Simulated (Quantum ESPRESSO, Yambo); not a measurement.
# Beyond one shot: PbS (Galena), part 2 of 2

How far does self-consistency move the gap of PbS (Galena)?

Quantum ESPRESSO 7.5 and Yambo 5.3.0; PBE and many-body steps on it, plane waves. Known limits of the many-body steps: not at the basis limit; model gap, bands may invert with spin-orbit coupling; no spin-orbit coupling; coarse k mesh.

So far. Step 5 (evGW0, cycle 1): Against G0W0 in Yambo (4×4×4 mesh, 90 bands, screening to 149.7 eV, Godby-Needs plasmon pole), the gap moves by +0.026 eV. Step 6 (evGW0, cycle 2): Against the cycle before, the gap moves by +0.003 eV.

The database entry behind the starting cell differs from later determinations by our own check (about 0.1 % short), so it need not match the best structure at ambient conditions.

## (7) evGW, cycle 1

This step: evGW on PBE, plane waves, norm-conserving pseudopotentials.

gw5.in

```
HF_and_locXC
gw0
dyson
ppa
em1d
rim_cut
RandQpts= 1000000
RandGvec= 1 RL
EXXRLvcs= 76 Ry
VXCRLvcs= 304 Ry
Chimod= "HARTREE"
% BndsRnXp
 1 | 90 |
%
NGsBlkXp= 11 Ry
% LongDrXp
 1 | 1 | 1 |
%
% GbndRnge
 1 | 90 |
%
DysSolver= "n"
ExtendOut
PPAPntXp= 27.21138 eV
% QPkrange
 1 | 8 | 10 | 18 |
%
GfnQPdb= "E < ./gw2/ndb.QP"
XfnQPdb= "E < ./gw2/ndb.QP"
```

Launch:

```sh
OMP_NUM_THREADS=1 mpirun -n 4 yambo -F gw5.in -J gw5 -C gw5 > gw5.log
```

What it wrote:

```text
 Yambo, version 5.3.0

 [02] CORE Variables Setup
 =========================

  [... cell, symmetries and grids as in the set-up ...]

  [02.05] Energies & Occupations
  ==============================

  [X] === General ===
  [X] Electronic Temperature                        :  0.000000  0.000000 [eV K]
  [X] Bosonic    Temperature                        :  0.000000  0.000000 [eV K]
  [X] Finite Temperature mode                       : no
  [X] El. density                                   :  0.53669E+24 [cm-3]
[...]
Sx RL components                                 :   3943

   QP @ state[ 1 ] K range                          :   1   8
   QP @ state[ 1 ] b range                          :  10  18
   GF energies kind                                 : Perdew, Burke & Ernzerhof(X)+Perdew, Burke & Ernzerhof(C)+ E < ./gw2/ndb.QP + @E Fit
   GF WF`s kind                                     : Perdew, Burke & Ernzerhof(X)+Perdew, Burke & Ernzerhof(C)
   Xs energies kind                                 : Perdew, Burke & Ernzerhof(X)+Perdew, Burke & Ernzerhof(C)
   Xs WF`s kind                                     : Perdew, Burke & Ernzerhof(X)+Perdew, Burke & Ernzerhof(C)

 [15] Game Over & Game summary
```

Numbers from this step:

```
quasiparticle gap on the mesh                         : 0.6226 eV
gap of the density functional on the mesh             : 0.3682 eV
k of the valence top                                  : 0, 0, -0.5
k of the conduction bottom                            : 0, 0, -0.5
least direct quasiparticle gap on the computed points : 0.6226 eV
```

Against G0W0 in Yambo (4×4×4 mesh, 90 bands, screening to 149.7 eV, Godby-Needs plasmon pole), the gap moves by +0.075 eV.

The program's own table gives 0.655 eV, which is too large where the input levels are shifted: this version takes Σc at the unshifted level E₀, yet steps from the shifted one. The value above is the Newton step from E₀, E₀ + Z(Σc + Σx − Vxc), rebuilt from the printed columns.

## (8) evGW, cycle 2

gw6.in, as its differences from gw5.in of step 7:

```diff
@@ -27,3 +27,3 @@
 %
-GfnQPdb= "E < ./gw2/ndb.QP"
-XfnQPdb= "E < ./gw2/ndb.QP"
+GfnQPdb= "E < ./gw5_fix/ndb.QP"
+XfnQPdb= "E < ./gw5_fix/ndb.QP"
```

Launch:

```sh
OMP_NUM_THREADS=1 mpirun -n 4 yambo -F gw6.in -J gw6 -C gw6 > gw6.log
```

What it wrote:

```text
 Yambo, version 5.3.0

 [02] CORE Variables Setup
 =========================

  [... cell, symmetries and grids as in the set-up ...]

  [02.05] Energies & Occupations
  ==============================

  [X] === General ===
  [X] Electronic Temperature                        :  0.000000  0.000000 [eV K]
  [X] Bosonic    Temperature                        :  0.000000  0.000000 [eV K]
  [X] Finite Temperature mode                       : no
  [X] El. density                                   :  0.53669E+24 [cm-3]
[...]
Sx RL components                                 :   3943

   QP @ state[ 1 ] K range                          :   1   8
   QP @ state[ 1 ] b range                          :  10  18
   GF energies kind                                 : Perdew, Burke & Ernzerhof(X)+Perdew, Burke & Ernzerhof(C)+ E < ./gw2/ndb.QP + @E Fit+ E < ./gw5_fix/
   GF WF`s kind                                     : Perdew, Burke & Ernzerhof(X)+Perdew, Burke & Ernzerhof(C)
   Xs energies kind                                 : Perdew, Burke & Ernzerhof(X)+Perdew, Burke & Ernzerhof(C)
   Xs WF`s kind                                     : Perdew, Burke & Ernzerhof(X)+Perdew, Burke & Ernzerhof(C)

 [15] Game Over & Game summary
```

This step gave:

```yaml
quasiparticle_gap_on_the_mesh: 0.6429 eV
gap_of_the_density_functional_on_the_mesh: 0.3682 eV
k_of_the_valence_top: 0, 0, -0.5
k_of_the_conduction_bottom: 0, 0, -0.5
least_direct_quasiparticle_gap_on_the_computed_points: 0.6429 eV
```

Against the cycle before, the gap moves by +0.020 eV.

The program's own table gives 0.688 eV, which is too large where the input levels are shifted: this version takes Σc at the unshifted level E₀, yet steps from the shifted one. The value above is the Newton step from E₀, E₀ + Z(Σc + Σx − Vxc), rebuilt from the printed columns.

## (9) evGW, cycle 3

gw7.in, as its differences from gw6.in of step 8:

```diff
@@ -27,3 +27,3 @@
 %
-GfnQPdb= "E < ./gw5_fix/ndb.QP"
-XfnQPdb= "E < ./gw5_fix/ndb.QP"
+GfnQPdb= "E < ./gw6_fix/ndb.QP"
+XfnQPdb= "E < ./gw6_fix/ndb.QP"
```

Launch:

```sh
OMP_NUM_THREADS=1 mpirun -n 4 yambo -F gw7.in -J gw7 -C gw7 > gw7.log
```

What it wrote:

```text
 Yambo, version 5.3.0

 [02] CORE Variables Setup
 =========================

  [... cell, symmetries and grids as in the set-up ...]

  [02.05] Energies & Occupations
  ==============================

  [X] === General ===
  [X] Electronic Temperature                        :  0.000000  0.000000 [eV K]
  [X] Bosonic    Temperature                        :  0.000000  0.000000 [eV K]
  [X] Finite Temperature mode                       : no
  [X] El. density                                   :  0.53669E+24 [cm-3]
[...]
Sx RL components                                 :   3943

   QP @ state[ 1 ] K range                          :   1   8
   QP @ state[ 1 ] b range                          :  10  18
   GF energies kind                                 : Perdew, Burke & Ernzerhof(X)+Perdew, Burke & Ernzerhof(C)+ E < ./gw2/ndb.QP + @E Fit+ E < ./gw5_fix/
   GF WF`s kind                                     : Perdew, Burke & Ernzerhof(X)+Perdew, Burke & Ernzerhof(C)
   Xs energies kind                                 : Perdew, Burke & Ernzerhof(X)+Perdew, Burke & Ernzerhof(C)
   Xs WF`s kind                                     : Perdew, Burke & Ernzerhof(X)+Perdew, Burke & Ernzerhof(C)

 [15] Game Over & Game summary
```

This step gave:

| Property | Result |
| --- | --- |
| quasiparticle gap on the mesh | 0.6485 eV |
| gap of the density functional on the mesh | 0.3682 eV |
| k of the valence top | 0, 0, -0.5 |
| k of the conduction bottom | 0, 0, -0.5 |
| least direct quasiparticle gap on the computed points | 0.6485 eV |

Against the cycle before, the gap moves by +0.006 eV.

The program's own table gives 0.697 eV, which is too large where the input levels are shifted: this version takes Σc at the unshifted level E₀, yet steps from the shifted one. The value above is the Newton step from E₀, E₀ + Z(Σc + Σx − Vxc), rebuilt from the printed columns.

## (10) The runs together

| run | mesh | bands | screening cutoff (eV) | DFT gap (eV) | gap on the mesh (eV) | direct (eV) |
| --- | --- | --- | --- | --- | --- | --- |
| G0W0 | 4×4×4 | 90 | 149.7 | 0.368 | 0.548 | 0.548 |
| evGW0, cycle 1 | 4×4×4 | 90 | 149.7 | 0.368 | 0.574 | 0.574 |
| evGW0, cycle 2 | 4×4×4 | 90 | 149.7 | 0.368 | 0.577 | 0.577 |
| evGW, cycle 1 | 4×4×4 | 90 | 149.7 | 0.368 | 0.623 | 0.623 |
| evGW, cycle 2 | 4×4×4 | 90 | 149.7 | 0.368 | 0.643 | 0.643 |
| evGW, cycle 3 | 4×4×4 | 90 | 149.7 | 0.368 | 0.648 | 0.648 |

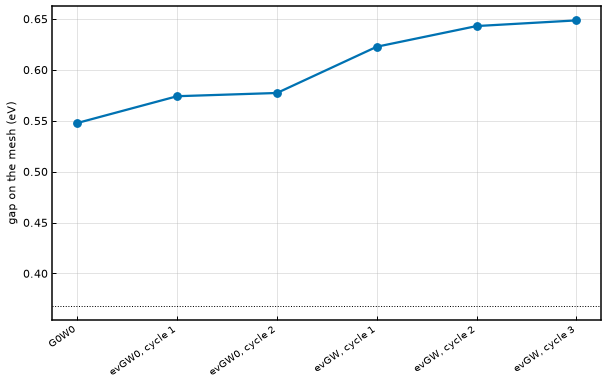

The gap through the cycles; the dotted line is the starting gap.

## (11) Results

```yaml
g0w0: 0.548 eV
evgw0_cycle_1: 0.574 eV
evgw0_cycle_2: 0.577 eV
evgw_cycle_1: 0.623 eV
evgw_cycle_2: 0.643 eV
evgw_cycle_3: 0.648 eV
known_limits: not at the basis limit; model gap, bands may invert with spin-orbit coupling; no spin-orbit coupling; coarse k mesh
```

evGW0 ends at 0.58 eV, +0.03 eV from G0W0, after 2 cycles; the last moved the gap by 0.003 eV. evGW ends at 0.65 eV, +0.10 eV from G0W0, after 3 cycles; the last moved the gap by 0.006 eV. Bands and cutoff are finite, so the gap is not at the basis limit. The miss can reach some tenths of an eV and take either sign; the mesh is an error of its own. The 4×4×4 mesh is coarse for this cell, which bears on the long-range parts of exchange and screening. Where an edge is built on 6p states of lead, bismuth or thallium, scalar-relativistic gaps usually stand too wide, by a few tenths to over one eV. With atoms this heavy and so narrow a gap, spin-orbit coupling can invert the bands. These scalar-relativistic gaps are then model values, not to be set against experiment, and a spin-orbit change taken from DFT can't simply be added.

[Paths, hosts, dates, memory and timing lines, banners, echoed tables and standing remarks are left out of the program output.]

[Logs are printed without paths, hosts, clocks, repeated set-up lines and the standing remarks that a program may print on its own settings, such as how far it seeks lower states.]

[Runs of the session that timed out or met a known fault of the program may be left out.]

[Hosts, paths, dates, database ids (printed as entryN), source tags and the programs' standing remarks are cut or masked in the printed files.]
